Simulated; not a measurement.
# LiF (Fm-3m): As_F, q = 0, part 2 of 2

How does the lattice of LiF (Fm-3m) respond to As_F at charge 0, and which states lie at the filling edge? The model is a cell of 54 host atoms with 1 F taken out and 1 As put in.

Plane-wave PAW DFT, PBEsol; relaxation and single points of a defect supercell.

So far: The starting structure; Relaxing the atoms, PBEsol.

## 2. Relaxing the atoms, PBEsol (continued)

Level of this step: plane-wave PAW DFT, PBEsol; relaxation of all atoms of a defect supercell; PAW set soft_1.

The steps of the relaxation:

| step | energy less that of the first step (eV) | largest force component (eV/Å) |
| --- | --- | --- |
| 1 | 0.0000 | 3.8909 |
| 2 | -2.0737 | 2.1417 |
| 3 | -3.2967 | 0.4310 |
| 4 | -3.3114 | 0.2512 |
| 5 | -3.2066 | 0.2530 |
| 6 | -3.3506 | 0.0481 |
| 7 | -3.3554 | 0.0152 |

Relaxation step 5 was tried and not accepted.

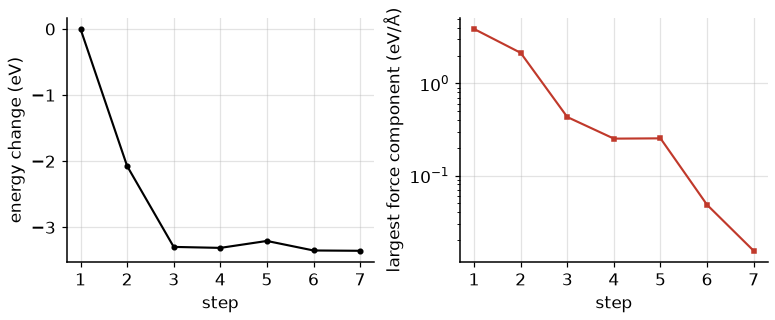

Energy and largest force along the relaxation.

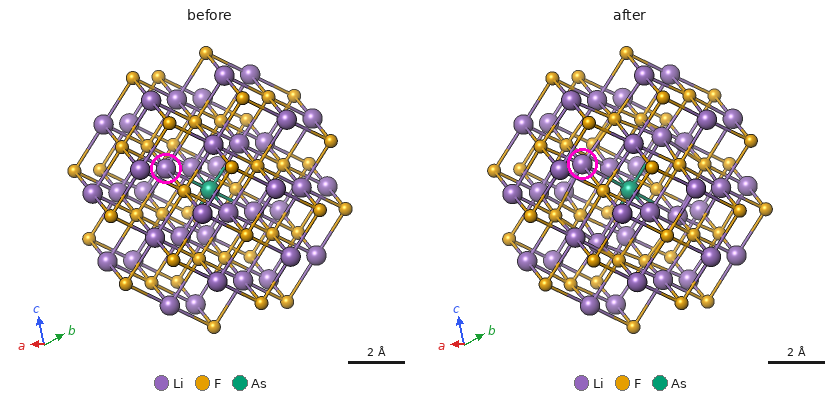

Before and after: the atoms that start within 5 Å of the centre. Li47, which moves most, is ringed if it is among them.

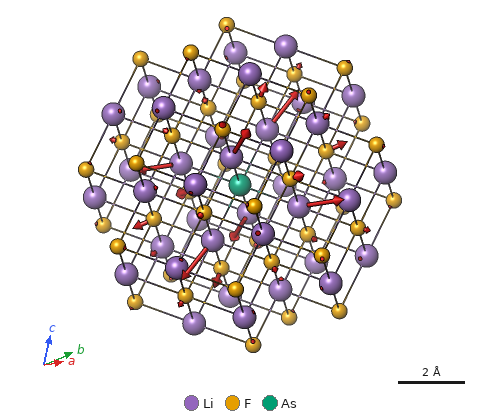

Displacements in the relaxation from the typed sites near the centre, exaggerated, the mean shift taken out; the longest in the cell stands for 0.32 Å.

The atoms that moved most (Å, from the sites as typed, ahead of the random displacement, the mean shift of all atoms taken out):

| atom | dx | dy | dz | length |
| --- | --- | --- | --- | --- |
| Li47 | 0.113 | 0.281 | 0.111 | 0.323 |
| Li33 | -0.114 | -0.280 | -0.110 | 0.322 |
| Li35 | 0.281 | 0.113 | 0.106 | 0.321 |
| Li51 | 0.106 | 0.111 | 0.280 | 0.319 |
| Li45 | -0.280 | -0.111 | -0.105 | 0.319 |
| Li29 | -0.106 | -0.110 | -0.280 | 0.319 |
| F30 | 0.094 | 0.094 | 0.017 | 0.134 |
| F26 | -0.094 | -0.093 | -0.016 | 0.133 |

The largest force component ends at 0.0152 eV/Å, within the tolerance of 0.02 eV/Å. The energy fell by 3.36 eV, counted from the randomly displaced start.

Neighbours of As28 at the end:

| atom | distance (Å) |
| --- | --- |
| Li29 | 2.289 |
| Li35 | 2.289 |
| Li45 | 2.289 |
| Li51 | 2.289 |
| Li33 | 2.289 |
| Li47 | 2.290 |
| F40 | 2.882 |
| F16 | 2.883 |
| F24 | 2.884 |
| F32 | 2.885 |
| F44 | 2.887 |
| F12 | 2.887 |

## 3. Levels and charges at this geometry

Defect states can disperse in a cell of this size, so the energy is taken again at a 2×2×2 shifted mesh, on the relaxed structure. This run also reports how far each state near the gap is spread.

The sampling is now a 2×2×2 shifted mesh.

q0.point/input.yaml reads:

```yaml
crystal:
  checkpoint: "../q0.relax_smeared.run"
  host: checkpoint
basis:
  ecutwfc: 420
  xc_grid: 2
hamiltonian:
  xc: pbesol
  pseudopotentials: { kind: paw, paw: { folder: soft_1 }, xc_functional: pbe }
kpoints:
  mp_grid: { grid: [2, 2, 2], shift: [0.5, 0.5, 0.5] }
scf:
  occupations: { method: fermi_dirac, width: 0.01 }
  max_iter: 60
output:
  forces: true
  eigenvalues: true
  charged_corrections:
    epsilon: 2.09
    static_epsilon: 9.46
    defect_position: [0.5, 0.5, 0.5]
  eigenstates: { localisation: true }
  populations: true
  band_densities: [{ bands: [v1, v1] }, { bands: [c1, c1] }]
  write_density: true
  write_potential: true
  volumetric_format: npy
checkpoint:
  read: "../q0.relax_smeared.run"
  write: "../q0.point.run"
  compress: false
  write_wavefunctions: false
  write_every: 100000
```

On the command line:

```
$ dft run input.yaml --threads 4 --pin off --max-ram 7536MiB --backend cpu --events-out ev --progress --plain --runs-dir out
```

Numbers of over 12 decimals in the logs are rounded to 6 here.

The program printed:

```text
[...]
crystal.checkpoint: the structure is that of <dir>, a `relax` run, at its step 7: its result, under pbesol at a charge of 0 e; 54 atoms read, 0 with a starting moment; crystal.structure_sha256 for this input is
[...]
Crystal: 54 atoms, lattice volume = 434.138 Å³
Basis set: ecut = 420 eV, 8441 PW (Γ), exchange–correlation on 120×120×120 points (8 copies of the dense FFT grid, shifted against one another)
Bands: 193, of which v1, the nominal top of the filled ones, is band 139 counted from 1 (138 counted from 0)
Symmetry: 1 space group operations
[...]
k-points: 4 of 8 (time reversal used)
[...]
Stability of the state it starts from, as read at its close in the unpolarized treatment: not read negative (Ritz values of 1 − χ₀K, real part plus size of imaginary part, from 1.1 to 1.1, by its mixing steps under no symmetry)
[...]
iter 1 solved again at ethr=1.37e-6 eV; its pass at ethr=3.10e-3 eV (dr2=3.80e-3 eV) is discarded
[...]
SCF iter  11: F=-31180.610804 eV  HF=-31180.610804 eV  |F-HF|=4.83e-9  |Δ(HF+E_count)|=   7.13e-9  Δρ=1.24e-6  dr2=8.39e-9  ethr=3.60e-11  ⟨swp⟩=6.0  Hψ=2923  notcnv=0
SCF 1 converged in 11 iterations: F = -31180.610804 eV  dr2 = 8.39e-9
[...]
SCF converged after 11 iterations
Free energy (F): -31180.610804 eV
[...]
Internal energy: -31180.600455 eV  (E = F + TS)
E sigma→0 (E₀):  -31180.605629 eV
Entropy (-TS):   -0.010349 eV (-0.192 meV/atom)
Fermi energy:    5.900392 eV
[...]
--- Forces (eV/Å), atoms counted from 1 ---
  atom   1  Li    -0.00098314     0.00026187    -0.00132054
  atom   2  F      0.00047284    -0.00301876     0.00105386
  [... 13 atoms left out ...]
  atom  16  F     -0.00534295     0.00612207     0.00006450
  [... 11 atoms left out ...]
  atom  28  As     0.00076026    -0.00090696     0.00206829
  atom  29  Li     0.01534183     0.01785216     0.00122288
  [... 2 atoms left out ...]
  atom  32  F     -0.00220239     0.00905582    -0.00799833
  atom  33  Li     0.02103219     0.00632251     0.01869745
  [... 1 atom left out ...]
  atom  35  Li    -0.00371951    -0.02217232    -0.01541075
  [... 4 atoms left out ...]
  atom  40  F      0.00504774    -0.00460538     0.00127167
  [... 4 atoms left out ...]
  atom  45  Li     0.00337115     0.01829198     0.01497689
  [... 1 atom left out ...]
  atom  47  Li    -0.02083321    -0.00748069    -0.01868535
  [... 3 atoms left out ...]
  atom  51  Li    -0.01546581    -0.02044113    -0.00310560
  [... 3 atoms left out ...]
  max |Σ_I F_I| component: 2.80e-6 eV/Å
--- Band table (eV) ---
[...]
[... further k-points left out ...]
--- Löwdin populations: 54 sites ---
  site symbol       q [e]
     0     Li      2.2195
     1      F      7.7193
  [... 13 atoms left out ...]
    15      F      7.6975
  [... 11 atoms left out ...]
    27     As     15.7230
    28     Li      2.2427
  [... 2 atoms left out ...]
    31      F      7.6980
    32     Li      2.2426
  [... 1 atom left out ...]
    34     Li      2.2426
  [... 4 atoms left out ...]
    39      F      7.6975
  [... 4 atoms left out ...]
    44     Li      2.2426
  [... 1 atom left out ...]
    46     Li      2.2426
  [... 3 atoms left out ...]
    50     Li      2.2426
  [... 3 atoms left out ...]
  spilling = 0.005823 (of n_electrons = 278.000000)
--- Band densities, each state counted as filled ---
  window                                       electrons  max residual (eV)  cut levels
  bands: [v1, v1]                               2.000000             3.7e-7           0
  bands: [c1, c1]                               2.000000             3.9e-7           0
```

Wall time 26 s (4 threads of Arm Neoverse V2, shared host); peak memory 1.8 GiB.

Reading the cycles: dr2 is the Hartree energy of the density residual (eV), the measure of convergence; HF is the Harris–Foulkes estimate of the energy, which meets the free energy F at convergence.

Under PBEsol at a 2×2×2 shifted mesh the largest force component on this structure is 0.02 eV/Å.

States next to the filling edge at the first k-point, on the run's own zero (eigenstates.tsv). The participation number counts the atoms that a state is spread over, of 54; bands count from 0.

| spin | band | energy (eV) | occupation | participation | largest share on | share |
| --- | --- | --- | --- | --- | --- | --- |
| both | 132 | 1.272 | 2.00 | 16.0 | F16 | 0.09 |
| both | 133 | 1.313 | 2.00 | 14.5 | F26 | 0.12 |
| both | 134 | 1.315 | 2.00 | 14.4 | F22 | 0.14 |
| both | 135 | 1.325 | 2.00 | 13.6 | F2 | 0.12 |
| both | 136 | 1.326 | 2.00 | 12.9 | F54 | 0.13 |
| both | 137 | 5.840 | 2.00 | 3.5 | As28 | 0.51 |
| both | 138 | 5.960 | 0.01 | 3.3 | As28 | 0.53 |
| both | 139 | 5.962 | 0.00 | 3.3 | As28 | 0.53 |
| both | 140 | 10.934 | 0.00 | 51.3 | F42 | 0.02 |
| both | 141 | 11.860 | 0.00 | 47.0 | F54 | 0.03 |
| both | 142 | 11.967 | 0.00 | 45.2 | Li53 | 0.03 |

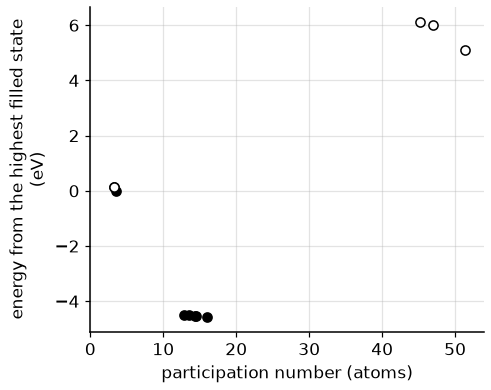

States next to the filling edge at the first k-point: energy against spread. Filled marks are occupied, open marks empty.

Löwdin populations of the atoms near the centre, and their excess over far atoms of the same element, which can also hold differences between inequivalent host sites (the log counts sites from 0):

| atom | distance from the centre (Å) | electrons | excess |
| --- | --- | --- | --- |
| As28 | 0.01 | 15.723 | - |
| Li33 | 2.28 | 2.243 | 0.023 |
| Li35 | 2.29 | 2.243 | 0.023 |
| Li51 | 2.29 | 2.243 | 0.023 |
| Li29 | 2.29 | 2.243 | 0.023 |
| Li45 | 2.29 | 2.243 | 0.023 |
| Li47 | 2.30 | 2.243 | 0.023 |
| F16 | 2.88 | 7.698 | -0.022 |

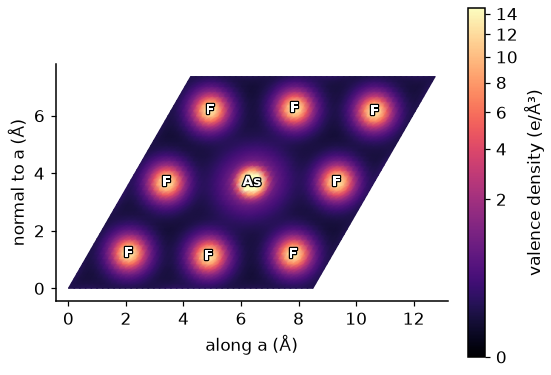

Valence density in the ac plane at fractional y = 0.500, through the centre, with atoms of F and As within 0.45 Å of it. It is the smooth field of the valence electrons, not physical close to the nuclei. The colour scale is stretched toward low values.

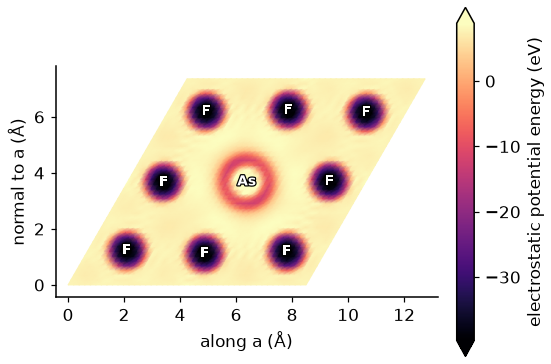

Electrostatic potential energy in the ac plane at fractional y = 0.500, through the centre, with atoms of F and As within 0.45 Å of it. With pseudopotentials it is smooth inside the atoms' cores, unlike the true potential.

From the caveats of place-levels on the PBEsol run of this state at a 2×2×2 shifted mesh, each cut to its opening words:

- charge 0: its alignment with the host at atomic sites is doubtful: the cell is too small to show whether the defect's potential has decayed: take a larger one

## 4. Results

```yaml
charge: 0
total_moment: none, the run has no spin polarisation
energy_over_the_lowest_state_of_this_charge_uncorrected: 0.58 eV
energy_gained_in_the_first_finished_relaxation_of_this_state_as_set_up: 3.36 eV, from the randomly displaced start
largest_displacement_from_the_ideal_sites: 0.32 Å
neighbours_of_as28: Li 2.29, Li 2.29, Li 2.29, Li 2.29, Li 2.29, Li 2.29 Å
move_of_as28_off_its_site: 0.00 Å
states_at_the_filling_edge: filled in part
```

What this shows: At charge 0 the cell relaxes by 3.36 eV from its start (a figure that depends in part on that start) in its first finished relaxation; after the last one (PBEsol) atoms stand up to 0.32 Å from the ideal sites. place-levels (PBEsol) holds charge 0 at 2 μB (lowest) and 0 μB (0.58 eV over the lowest), and puts (+1/0) at 4.25 eV and (0/−1) at 5.60 eV above the valence top, with a gap of 9.06 eV. Another run of this charge, with another spin or start, lies 0.58 eV lower under PBEsol at a 2×2×2 shifted mesh, so this is not the ground state. The energy fell by 3.355 eV from the randomly displaced start; against the sites as typed, Li47 ends farthest off, by 0.32 Å, once the mean shift is taken out. Under PBEsol at a 2×2×2 shifted mesh, some levels at the filling edge are filled in part, under a smearing of 0.01 eV. Fixed occupations did not converge here, and a width of 0.01 eV did. What this leaves open: the images are only 8.5 Å apart; PBEsol makes the gap too small and tends to spread out bound carriers.

[Logs are printed without paths, hosts, clocks, repeated set-up lines and the standing remarks that a program may print on its own settings, such as how far it seeks lower states.]

[Hosts, paths, dates, database ids (printed as entryN), source tags and the programs' standing remarks are cut or masked in the printed files.]

[A defect's name tells the site on which it was built; relaxed atoms can leave that site.]

[For some hosts the program warned that the k-mesh of the response run may be too coarse for force constants and the static dielectric constant; such warnings are not shown here.]
